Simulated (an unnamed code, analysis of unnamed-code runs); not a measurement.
## Charge state 0 of V_Cl in SrCl2 (Fm-3m)

Wanted: the geometry of V_Cl at charge 0 in SrCl2 (Fm-3m), and the states that it brings. We take a cell of 48 host atoms with 1 Cl taken out.

Main program and level: unnamed code; plane-wave PAW DFT, PBE; relaxation and single points of a defect supercell.

**1. The starting structure**

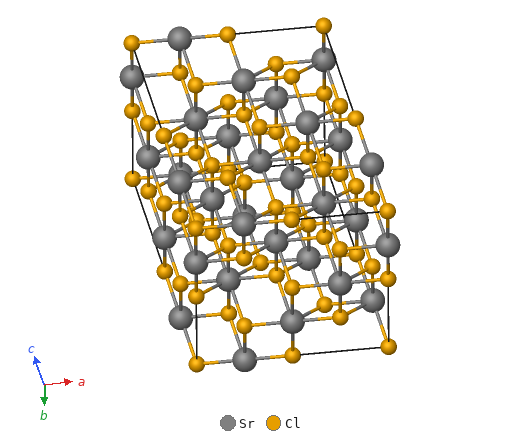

The cell as given, from a free direction (strontium grey, chlorine orange). Some periodic images of atoms are drawn too.

The cell holds 47 atoms: 16 Sr and 31 Cl. Cell: a = 12.192 Å, b = 12.192 Å, c = 12.192 Å, α = 109.5°, β = 109.5°, γ = 109.5°. It derives from SrCl2 (space group Fm-3m). Nearest the centre at fractional (0.500, 0.500, 0.250): Sr10 at 3.05 Å, Sr7 at 3.05 Å, Sr16 at 3.05 Å, Sr11 at 3.05 Å, Cl37 at 3.52 Å, Cl41 at 3.52 Å, Cl38 at 3.52 Å, Cl43 at 3.52 Å.

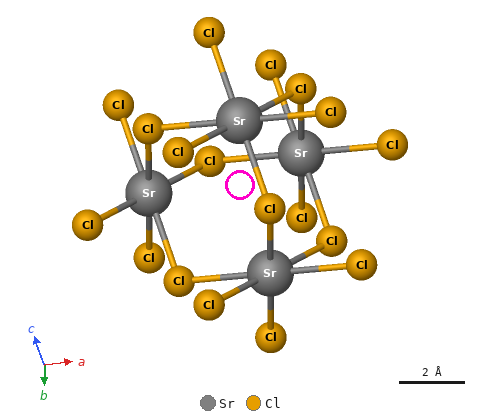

The atoms within 5 Å of the centre. A ring marks the centre wherever it is empty.

Screening for the image-charge correction: ε∞ = 2.88, ε0 = 8.52, computed on the host (DFPT, PBE).

The cell's shortest repeat is 12.2 Å.

Spin is on, and the cell's moment is fixed at 1 μB.

**2. Geometry, PBE**

Each atom starts 0.05 Å or so off its site in a random direction: a symmetric start keeps its symmetry, and would miss off-centre moves and Jahn–Teller distortions. Forces are taken at the zone centre alone. The electron count is odd, so at least one spin is unpaired; this run locks the moment at 1 μB.

File q0_M1.relax_smeared/input.yaml:

```yaml
crystal:
  lattice:
    - [-7.03877267, 7.03877267, 7.03877267]
    - [7.03877267, -7.03877267, 7.03877267]
    - [7.03877267, 7.03877267, -7.03877267]
  atoms:
    - { symbol: Sr, position: [0.0, 0.0, 0.0] }
    - { symbol: Sr, position: [0.0, 0.25, 0.75] }
    - { symbol: Sr, position: [0.0, 0.5, 0.5] }
    - { symbol: Sr, position: [0.0, 0.75, 0.25] }
    - { symbol: Sr, position: [0.25, 0.0, 0.75] }
    - { symbol: Sr, position: [0.25, 0.25, 0.5] }
    - { symbol: Sr, position: [0.25, 0.5, 0.25] }
    - { symbol: Sr, position: [0.25, 0.75, 0.0] }
    - { symbol: Sr, position: [0.5, 0.0, 0.5] }
    - { symbol: Sr, position: [0.5, 0.25, 0.25] }
    - { symbol: Sr, position: [0.5, 0.5, 0.0] }
    - { symbol: Sr, position: [0.5, 0.75, 0.75] }
    - { symbol: Sr, position: [0.75, 0.0, 0.25] }
    - { symbol: Sr, position: [0.75, 0.25, 0.0] }
    - { symbol: Sr, position: [0.75, 0.5, 0.75] }
    - { symbol: Sr, position: [0.75, 0.75, 0.5] }
    - { symbol: Cl, position: [0.0, 0.0, 0.25] }
    - { symbol: Cl, position: [0.0, 0.25, 0.0] }
    - { symbol: Cl, position: [0.0, 0.5, 0.75] }
    - { symbol: Cl, position: [0.0, 0.75, 0.5] }
    - { symbol: Cl, position: [0.25, 0.0, 0.0] }
    - { symbol: Cl, position: [0.25, 0.25, 0.75] }
    - { symbol: Cl, position: [0.25, 0.5, 0.5] }
    - { symbol: Cl, position: [0.25, 0.75, 0.25] }
    - { symbol: Cl, position: [0.5, 0.0, 0.75] }
    - { symbol: Cl, position: [0.5, 0.25, 0.5] }
    - { symbol: Cl, position: [0.5, 0.5, 0.25] }
    - { symbol: Cl, position: [0.5, 0.75, 0.0] }
    - { symbol: Cl, position: [0.75, 0.0, 0.5] }
    - { symbol: Cl, position: [0.75, 0.25, 0.25] }
    - { symbol: Cl, position: [0.75, 0.5, 0.0] }
    - { symbol: Cl, position: [0.75, 0.75, 0.75] }
    - { symbol: Cl, position: [0.0, 0.0, 0.75] }
    - { symbol: Cl, position: [0.0, 0.25, 0.5] }
    - { symbol: Cl, position: [0.0, 0.5, 0.25] }
    - { symbol: Cl, position: [0.0, 0.75, 0.0] }
    - { symbol: Cl, position: [0.25, 0.0, 0.5] }
    - { symbol: Cl, position: [0.25, 0.25, 0.25] }
    - { symbol: Cl, position: [0.25, 0.5, 0.0] }
    - { symbol: Cl, position: [0.25, 0.75, 0.75] }
    - { symbol: Cl, position: [0.5, 0.0, 0.25] }
    - { symbol: Cl, position: [0.5, 0.25, 0.0] }
    - { symbol: Cl, position: [0.5, 0.5, 0.75] }
    - { symbol: Cl, position: [0.5, 0.75, 0.5] }
    - { symbol: Cl, position: [0.75, 0.0, 0.0] }
    - { symbol: Cl, position: [0.75, 0.25, 0.75] }
    - { symbol: Cl, position: [0.75, 0.5, 0.5] }
    - { symbol: Cl, position: [0.75, 0.75, 0.25] }
  supercell: [1, 1, 1]
  defects: [{ vacancy: 26 }]
basis:
  ecutwfc: 420
  xc_grid: 2
hamiltonian:
  xc: pbe
kpoints:
  mp_grid: { grid: [1, 1, 1] }
magnetization:
  spin_polarized: true
  initial_magnetization: 1
  spin_locking: { lock_magnetization: hard }
scf:
  occupations: { method: fermi_dirac, width: 0.01 }
  max_iter: 60
output:
  forces: true
  charged_corrections: { epsilon: 2.88, static_epsilon: 8.52 }
relax:
  f_tol: 0.01
  max_steps: 80
  random_displacement: { amplitude: 0.05, seed: 8 }
checkpoint:
  write: "../q0_M1.relax_smeared.run"
  compress: false
  write_wavefunctions: true
  write_every: 100000
```

Started as:

```
dft run input.yaml --threads 4 --pin off --max-ram 7536MiB --backend cpu --events-out ev --progress --plain --runs-dir out
```

Numbers of over 12 decimals in the logs are rounded to 6 here.

The log of the run:

```text
[... repeated set-up lines and file paths are left out, and long positions are rounded to six places ...]
Engine: dft, x86_64-unknown-linux-gnu
Pseudopotentials: kind: paw
Pseudopotential: Sr, paw, valence charge 10, recommended cutoff 420 eV (normal), Sr.paw
Pseudopotential: Cl, paw, valence charge 7, recommended cutoff 420 eV (normal), Cl.paw
Functional definition: PBE
  parameter kappa = 0.804
  parameter beta = 0.066725
  exchange = pbe_x(kappa = kappa, mu = beta*pi^2/3)
  correlation = pbe_c(beta = beta)
Crystal: 47 atoms, lattice volume = 1394.925 Å³
Basis set: ecut = 420 eV, 27211 PW (Γ), exchange–correlation on 180×180×180 points (8 copies of the dense FFT grid, shifted against one another)
Bands: 236, of which v1, the nominal top of the filled ones, is band 189 counted from 1 (188 counted from 0)
Symmetry: 1 space group operations
k-points: 1
Non-local potential: Sr, projectors of the file, l = 0: 3, l = 1: 2, l = 2: 2
Non-local potential: Cl, projectors of the file, l = 0: 2, l = 1: 2, l = 2: 2
PAW form: soft (Blöchl's): semilocal exchange-correlation on the pseudo side does not see the compensation charge
PAW one-centre angular grid: Sr, 110 points (default); XC on 64 Gauss nodes
PAW one-centre angular grid: Cl, 110 points (default); XC on 64 Gauss nodes
Initial density: superposition of atomic densities (chi_scale 0.1, normalization cell, long waves kept (reshape's long-wave potential 0.17 eV rms))
Starting moments: Σ|m| = 1 μB on 47 of 47 sites
Initial wavefunctions: pseudopotential atomic-orbital guess
Functional: x = pbe(κ = 0.804, μ = 0.219515), c = pbe(β = 0.066725)
SCF iter   1: F=—  HF=-90304.641149 eV  |F-HF|=—  |Δ(HF+E_count)|=         —  Δρ=2.04e-2 (↑2.04e-2 ↓2.04e-2)  dr2=4.40e1  dr2_m=2.84e-2  M=1.000 μB ∫|m|=1.018 μB  β_m=0.30  ethr=3.10e-3  ⟨swp⟩=12.0  Hψ=3010  notcnv=0  defer=32
preconditioner: auto → Resta (q_TF=auto, 2.194 Å⁻¹)  ε∞=5.7  [insulator: Δε(μ)=1.230 eV  Ē_g=6.271 eV  σ=0.010 eV  W_gap=1.00  n_scr=248 (ndim 8)  ℏωp=13.6 eV  f_vac=0.016  D(μ)=0.00/eV (n_scr^D=0)  ε∞_Penn≈5.7]
spin=Collinear: Resta preconditioning applied to the charge; magnetization (m = ρ↑ − ρ↓) channel mixes plain (no charge-response kernel on spin).
SCF iter   2: F=—  HF=-90295.639945 eV  |F-HF|=—  |Δ(HF+E_count)|=    9.00e0  Δρ=1.32e-2 (↑1.31e-2 ↓1.32e-2)  dr2=2.05e1  dr2_m=1.67e-2  M=1.000 μB ∫|m|=1.019 μB  β_m=0.59  ethr=3.10e-3  ⟨swp⟩=3.0  Hψ=756  notcnv=0  defer=82
SCF iter   3: F=—  HF=-90287.652258 eV  |F-HF|=—  |Δ(HF+E_count)|=    7.99e0  Δρ=3.40e-3 (↑3.36e-3 ↓3.40e-3)  dr2=1.46e0  dr2_m=2.76e-4  M=1.000 μB ∫|m|=1.021 μB  β_m=0.79  ethr=3.10e-3  ⟨swp⟩=6.0  Hψ=1094  notcnv=0  defer=81
SCF iter   4: F=—  HF=-90287.468936 eV  |F-HF|=—  |Δ(HF+E_count)|=   1.83e-1  Δρ=1.31e-3 (↑1.31e-3 ↓1.31e-3)  dr2=1.51e-1  dr2_m=5.18e-5  M=1.000 μB ∫|m|=1.022 μB  β_m=0.89  ethr=3.87e-4  ⟨swp⟩=3.5  Hψ=832  notcnv=0  defer=86
SCF iter   5: F=—  HF=-90287.533131 eV  |F-HF|=—  |Δ(HF+E_count)|=   6.42e-2  Δρ=3.36e-4 (↑3.36e-4 ↓3.30e-4)  dr2=1.28e-2  dr2_m=2.84e-6  M=1.000 μB ∫|m|=1.019 μB  β_m=0.95  ethr=3.99e-5  ⟨swp⟩=4.5  Hψ=604  notcnv=0  defer=86
SCF iter   6: F=—  HF=-90287.559044 eV  |F-HF|=—  |Δ(HF+E_count)|=   2.59e-2  Δρ=7.75e-5 (↑7.67e-5 ↓7.75e-5)  dr2=5.69e-4  dr2_m=1.21e-6  M=1.000 μB ∫|m|=1.019 μB  β_m=0.97  ethr=3.40e-6  ⟨swp⟩=4.0  Hψ=653  notcnv=0  defer=86
SCF iter   7: F=—  HF=-90287.563364 eV  |F-HF|=—  |Δ(HF+E_count)|=   4.32e-3  Δρ=2.34e-5 (↑2.34e-5 ↓2.24e-5)  dr2=3.60e-5  dr2_m=8.33e-8  M=1.000 μB ∫|m|=1.019 μB  β_m=0.98  ethr=1.51e-7  ⟨swp⟩=3.0  Hψ=797  notcnv=0  defer=86
SCF iter   8: F=—  HF=-90287.563463 eV  |F-HF|=—  |Δ(HF+E_count)|=   9.94e-5  Δρ=6.46e-6 (↑6.46e-6 ↓5.90e-6)  dr2=3.26e-6  dr2_m=7.62e-9  M=1.000 μB ∫|m|=1.019 μB  β_m=0.99  ethr=9.54e-9  ⟨swp⟩=2.5  Hψ=679  notcnv=0  defer=86
SCF iter   9: F=-90287.563471 eV  HF=-90287.563471 eV  |F-HF|=5.78e-8  |Δ(HF+E_count)|=   8.46e-6  Δρ=1.46e-6 (↑1.46e-6 ↓1.36e-6)  dr2=2.20e-7  dr2_m=1.09e-9  M=1.000 μB ∫|m|=1.019 μB  ethr=6.63e-10  ⟨swp⟩=4.5  Hψ=1408  notcnv=0
SCF 1 converged in 9 iterations: F = -90287.563471 eV  dr2 = 2.20e-7
  greatest PAW one-centre occupation: 0.987 electrons in one spin orbital (limit 2), on the Sr atom at site 6 (counted from 0), in its partial waves of l = 0
relax step   1: F+E_penalty+E_count = -90287.56347146 eV  Δ(F+E_penalty+E_count) = +0.000e0 eV  max|allowed force component| = 2.547e-1 eV/Å  Δτ_max = 0.0000 Å  (9 SCF iters, dr2 threshold 2.50e-6 eV, accepted)
[... the SCF cycles and remarks between the steps are left out from here to the last step ...]
relax step   2: F+E_penalty+E_count = -90287.74143731 eV  Δ(F+E_penalty+E_count) = -1.780e-1 eV  max|allowed force component| = 1.140e-1 eV/Å  Δτ_max = 0.1085 Å  (6 SCF iters, dr2 threshold 4.05e-6 eV, accepted)
relax step   3: F+E_penalty+E_count = -90287.77127963 eV  Δ(F+E_penalty+E_count) = -2.984e-2 eV  max|allowed force component| = 8.996e-3 eV/Å  Δτ_max = 0.0354 Å  (6 SCF iters, dr2 threshold 8.12e-7 eV, accepted)
iter 1 solved again at ethr=4.08e-11 eV; its pass at ethr=3.10e-3 eV (dr2=1.54e-7 eV) is discarded
SCF iter   1: F=—  HF=-90287.771279 eV  |F-HF|=—  |Δ(HF+E_count)|=         —  Δρ=1.31e-6 (↑1.31e-6 ↓1.31e-6)  dr2=1.54e-7  dr2_m=2.34e-10  M=1.000 μB ∫|m|=1.021 μB  β_m=0.30  ethr=4.08e-11  ⟨swp⟩=1.0  Hψ=1314  notcnv=0  defer=86
SCF iter   2: F=-90287.771280 eV  HF=-90287.771280 eV  |F-HF|=1.25e-7  |Δ(HF+E_count)|=   6.23e-8  Δρ=9.37e-7 (↑9.37e-7 ↓9.22e-7)  dr2=8.42e-8  dr2_m=1.31e-10  M=1.000 μB ∫|m|=1.021 μB  ethr=2.65e-11  ⟨swp⟩=2.0  Hψ=1208  notcnv=0
SCF 4 converged in 2 iterations: F = -90287.771280 eV  dr2 = 8.42e-8
relax step   4: F+E_penalty+E_count = -90287.77127966 eV  Δ(F+E_penalty+E_count) = -2.621e-8 eV  max|allowed force component| = 8.992e-3 eV/Å  Δτ_max = 0.0000 Å  (2 SCF iters, accepted)
NSCF: frozen V_eff on 1 k-points
the band table was solved once a step of the walk had ended and its energy, with any forces and stress, was formed, with the checks that follow a solve (2357 applications of the Hamiltonian). They found nothing against the state; [...]
SCF converged after 2 iterations
Magnetization: 1.0000 μB (189.0000 up, 188.0000 down)
Absolute magnetization: 1.0203 μB (∫|ρ↑−ρ↓|, with the PAW one-centre terms)
Spin contamination: 0.0005 ħ² per cell (⟨S²⟩ above its minimum at these occupations)
Per-site moments (μB) at R_I (Å): [(0.00132738, 1.250541), (0.00132764, 1.252868), (0.00134335, 1.252154), [... 44 left out ...]
Free energy (F): -90287.771280 eV
Harris-Foulkes:  -90287.771280 eV  (|F-HF|=1.25e-7)
Internal energy: -90287.771280 eV  (E = F + TS)
E sigma→0 (E₀):  -90287.771280 eV
Fermi energy:    7.129114 (↑ 7.506334, ↓ 5.063384) eV
--- Per-component energies (eV) ---
  E_band       = -2483.182927
  E_kinetic    = 8920.217425
  E_local      = -19341.521252  (includes V_loc(G=0)·N_el)
  E_nonlocal   = 4111.134248
  E_hartree    = 5389.309023
  E_xc         = -6110.757856
  E_vxc        = -6396.395781  (∫ρ·V_xc dr)
  E_paw        = -63553.829796  (= ΣΔE_a)
  E_vpaw       = -555.238582  (= ΣTr[D̂ρ^β])
  E_aug_tail   = 0.002773  (compensation charges beyond the density's cutoff)
  E_ewald      = -19702.325845
  E_smearing   = -0.000000  (= −TS)
  E_closure    = -0.000000  (closes the sum)
  Σ components = -90287.771280   (vs F -90287.771280, Δ=0.00e0)
--- Forces (eV/Å), atoms counted from 1 ---
  atom   1  Sr    -0.00548412     0.00103698    -0.00899141
  atom   2  Sr    -0.00507026    -0.00271159    -0.00293183
  [... 4 atoms left out ...]
  atom   7  Sr    -0.00026870     0.00265964    -0.00056033
  [... 2 atoms left out ...]
  atom  10  Sr    -0.00022656    -0.00324159     0.00468270
  atom  11  Sr     0.00425440     0.00488957    -0.00396528
  [... 4 atoms left out ...]
  atom  16  Sr    -0.00518293     0.00052511     0.00264969
  [... 20 atoms left out ...]
  atom  37  Cl     0.00120283    -0.00521411     0.00421909
  atom  38  Cl    -0.00057102     0.00608790    -0.00330151
  [... 2 atoms left out ...]
  atom  41  Cl     0.00124165     0.00090121    -0.00885434
  [... 1 atom left out ...]
  atom  43  Cl    -0.00624015    -0.00186334    -0.00079146
  [... 2 atoms left out ...]
  atom  46  Cl    -0.00040258     0.00118294     0.00049724
  atom  47  Cl     0.00297601     0.00260300     0.00311332
  max |Σ_I F_I| component: 4.20e-5 eV/Å
--- Band table (eV) ---
  k-point 0 ↑: bands = ["-30.2222", "-30.2209", "-30.2204", "-30.2204", [... 228 left out ...] "9.8968", "10.1943", "10.1953", "10.1961"]
  k-point 0 ↓: bands = ["-30.2213", "-30.2200", "-30.2195", "-30.2195", [... 228 left out ...] "9.9217", "10.2666", "10.2719", "10.2720"]
--- Relaxed structure (4 steps of the walk, 4 accepted, 0 SCFs on fresh bases) ---
  F+E_penalty+E_count = -90287.77127966 eV   max|allowed force component| = 8.992e-3 eV/Å
  atoms:
    - { symbol: Sr, position: [0.001190, 0.000841, 0.000513] }
    - { symbol: Sr, position: [0.000912, 0.250178, 0.750927] }
    [... 4 atoms left out ...]
    - { symbol: Sr, position: [0.249165, 0.499821, 0.250008] }
    [... 2 atoms left out ...]
    - { symbol: Sr, position: [0.500050, 0.248258, 0.250014] }
    - { symbol: Sr, position: [0.499793, 0.499675, -0.002105] }
    [... 4 atoms left out ...]
    - { symbol: Sr, position: [0.750984, 0.750955, 0.501294] }
    [... 20 atoms left out ...]
    - { symbol: Cl, position: [0.255475, 0.254655, 0.250148] }
    - { symbol: Cl, position: [0.255519, 0.499933, 0.004939] }
    [... 2 atoms left out ...]
    - { symbol: Cl, position: [0.500635, 0.256232, 0.005890] }
    [... 1 atom left out ...]
    - { symbol: Cl, position: [0.500186, 0.744986, 0.495320] }
    [... 2 atoms left out ...]
    - { symbol: Cl, position: [0.744424, 0.499558, 0.493938] }
    - { symbol: Cl, position: [0.743739, 0.743268, 0.249365] }
```

Elapsed: 25 s, on 4 threads of Intel Xeon 6975P-C (Granite Rapids), shared host; peak memory 2.4 GiB.

The steps of the relaxation:

| step | energy less that of the first step (eV) | largest force component (eV/Å) |
| --- | --- | --- |
| 1 | 0.0000 | 0.2547 |
| 2 | -0.1780 | 0.1140 |
| 3 | -0.2078 | 0.0090 |
| 4 | -0.2078 | 0.0090 |

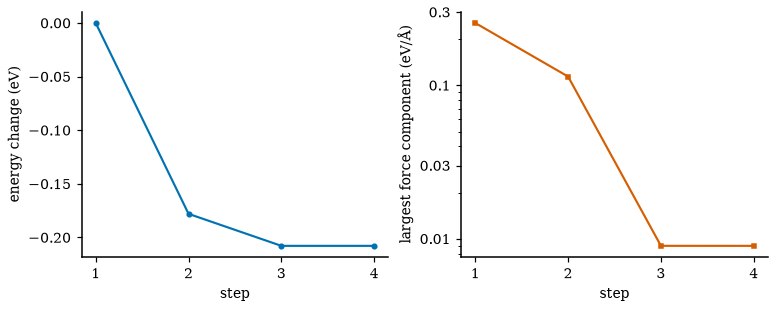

Energy and largest force along the relaxation.

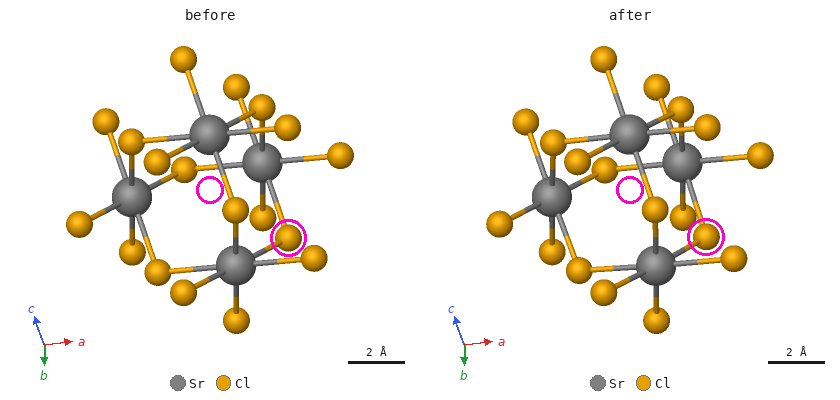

Before and after: the atoms that start within 5 Å of the centre. Cl47, which moves most, is ringed if it is among them. A ring with no atom in it marks the empty centre.

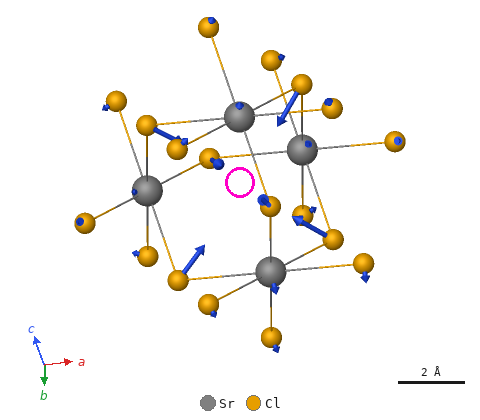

Displacements in the relaxation from the typed sites near the centre, exaggerated, the mean shift taken out; the longest in the cell stands for 0.09 Å. A ring marks the centre wherever it is empty.

The atoms that moved most (Å, from the sites as typed, ahead of the random displacement, the mean shift of all atoms taken out):

| atom | dx | dy | dz | length |
| --- | --- | --- | --- | --- |
| Cl47 | -0.005 | -0.003 | -0.085 | 0.085 |
| Cl41 | 0.084 | 0.000 | 0.009 | 0.084 |
| Cl46 | -0.004 | -0.080 | 0.002 | 0.080 |
| Cl38 | -0.002 | 0.073 | 0.005 | 0.073 |
| Cl37 | -0.002 | 0.005 | 0.072 | 0.072 |
| Cl43 | -0.067 | 0.002 | 0.001 | 0.067 |
| Cl34 | 0.018 | -0.015 | -0.015 | 0.027 |
| Cl42 | -0.014 | -0.020 | 0.013 | 0.027 |

The largest force component ends at 0.0090 eV/Å, within the tolerance of 0.01 eV/Å. The energy fell by 0.21 eV, counted from the randomly displaced start.

The atoms nearest to the centre after the run:

| atom | distance (Å) |
| --- | --- |
| Sr7 | 3.057 |
| Sr16 | 3.061 |
| Sr10 | 3.069 |
| Sr11 | 3.071 |
| Cl47 | 3.432 |
| Cl41 | 3.439 |
| Cl46 | 3.441 |
| Cl38 | 3.445 |
| Cl37 | 3.449 |
| Cl43 | 3.450 |

(Part 1 of 2 ends here.)

[Logs are printed without paths, hosts, clocks, repeated set-up lines and the standing remarks that a program may print on its own settings, such as how far it seeks lower states.]

[Hosts, paths, dates, database ids (printed as entryN), source tags and the programs' standing remarks are cut or masked in the printed files.]

[A defect's name tells the site on which it was built; relaxed atoms can leave that site.]

[For some hosts the program warned that the k-mesh of the response run may be too coarse for force constants and the static dielectric constant; such warnings are not shown here.]
